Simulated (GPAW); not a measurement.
# O K edge and coordination

How does the coordination of the absorber show at the O K edge?

Each spectrum comes from a core-hole supercell calculation (GPAW, LDA, excited-electron core hole (neutral cell), supercells with 7.0 to 7.7 Å between holes, Gaussian full width 0.9 eV up to 4 eV, rising linearly to 3.5 eV at 25 eV, without spin-orbit coupling). Logs are left out.

## 1. The absorbers

| crystal | absorber's surroundings | own zero (eV) | rising edge (eV) | first and strongest maxima up to 24 eV above its own zero, eV (height) |
| --- | --- | --- | --- | --- |
| BaBiO3 (Pm-3m) | 2 Bi at 2.21 Å (linear, site symmetry 4/mmm) | 523.8 | 526.6 | 0.3 eV (0.41), 3.9 eV (2.85), 4.9 eV (3.08), 7.3 eV (1.28) and 14.7 eV (1.01) |
| Bi2TeO2 (C2) | 4 Bi at 2.34 Å (tetrahedral, site symmetry 2) | 525.1 | 525.2 | 1.3 eV (2.95), 9.0 eV (0.98) and 14.2 eV (1.36) |

The rising edge is the photon energy at which the scaled intensity first reaches 0.6 (total-energy differences, less 8.8 eV, the free-atom term for the hole's spin); it carries a common error. In the free atom LDA prices this hole about 4 eV below PBE, which is itself good to a few eV.

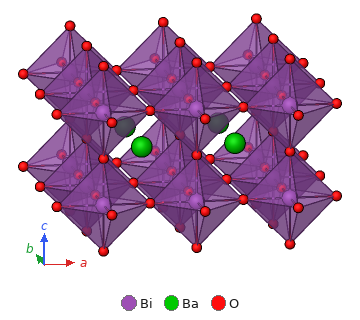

BaBiO3 (Pm-3m) (bismuth purple, barium green, oxygen red). 2×2×1 cells are drawn. Some periodic images of atoms are drawn too.

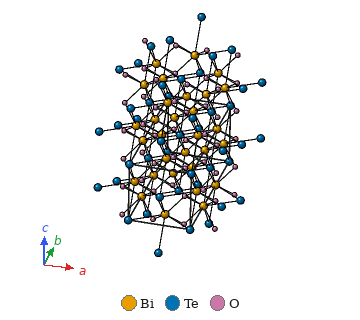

Bi2TeO2 (C2) (bismuth orange, tellurium blue, oxygen pink). 1×1×2 conventional cells are drawn. Some periodic images of atoms are drawn too.

## 2. The spectra

Energy from 523.8 eV, the lowest zero; each curve has a mean of 1 over its first 20 eV:

```csv
E (eV),BaBiO3,Bi2TeO2
-2.0,0.00,0.00
-0.5,0.06,0.00
1.0,0.24,0.15
2.5,0.32,2.86
4.0,2.84,2.02
5.5,2.46,0.94
7.0,1.23,0.30
8.5,0.73,0.49
10.0,0.93,0.95
11.5,0.74,0.79
13.0,0.60,0.66
14.5,1.00,1.02
16.0,0.77,1.30
17.5,0.58,0.83
19.0,0.67,0.71
20.5,0.82,0.65
22.0,0.92,0.75
23.5,1.16,0.94
25.0,1.57,1.09
26.5,1.70,1.09
28.0,1.28,1.01
29.5,0.84,0.98
31.0,0.80,0.91
```

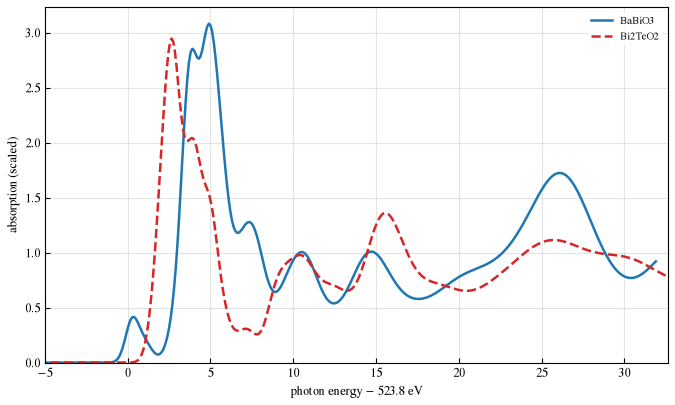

The O K edges.

## 3. Reading

After the best relative shift (up to 4 eV allowed) the shapes differ by 37 % r.m.s. (of the curve's own r.m.s. level). Between 0 and 20 eV on the axis shown, they part most near 2.6 eV, where Bi2TeO2 (C2) is higher by 2.5. The rising edges span 1.3 eV, lowest for Bi2TeO2 (C2). The lower edge belongs to the site with more neighbours (4 against 2). A K edge sees empty p states on the absorber.

 Lifetime broadening is put in by hand, and intensities beyond about 20 eV depend on it. Meshes are coarse enough for small ripples in Bi2TeO2 (C2). An odd electron count makes a spin-paired run metallic (right for a metal, not for a magnetic or distorted insulator) in BaBiO3 (Pm-3m). No gap over 0.35 eV is found on the unit cell's mesh (right for a metal, a fault of the functional for a small-gap or correlated insulator) in BaBiO3 (Pm-3m) and Bi2TeO2 (C2). The structures are entries of the Materials Project (computed), used as given.

Wall times in the study that this comes from, which may hold more runs than are used here (GPAW, LDA, cutoff 500 eV), all on 4 MPI ranks of Arm Neoverse V2, shared host:

| run | formula | atoms | k-mesh | spectrum's k-mesh | empty bands | core hole | wall time |
| --- | --- | --- | --- | --- | --- | --- | --- |
| SCF | Bi2TeO2 | 5 | 7×7×4 | – | – | – | 30 s |
| SCF | Bi2TeO2 | 20 | 3×2×2 | – | – | – | 77 s |
| core-level spectrum | Bi2TeO2 | 20 | 3×2×2 | 3×3×3 | 243 | XCH | 9.6 min |
| SCF | BaBiO3 | 5 | 6×6×6 | – | – | – | 13 s |
| SCF | BaBiO3 | 20 | 4×4×4 | – | – | – | 2.1 min |
| core-level spectrum | BaBiO3 | 20 | 4×4×4 | 5×5×5 | 209 | XCH | 12 min |
| SCF | BaBiO3 | 20 | 3×3×3 | – | – | – | 49 s |

[Logs are printed without paths, hosts, clocks, repeated set-up lines and the standing remarks that a program may print on its own settings, such as how far it seeks lower states.]

[Hosts, paths, dates, database ids (printed as entryN), source tags and the programs' standing remarks are cut or masked in the printed files.]
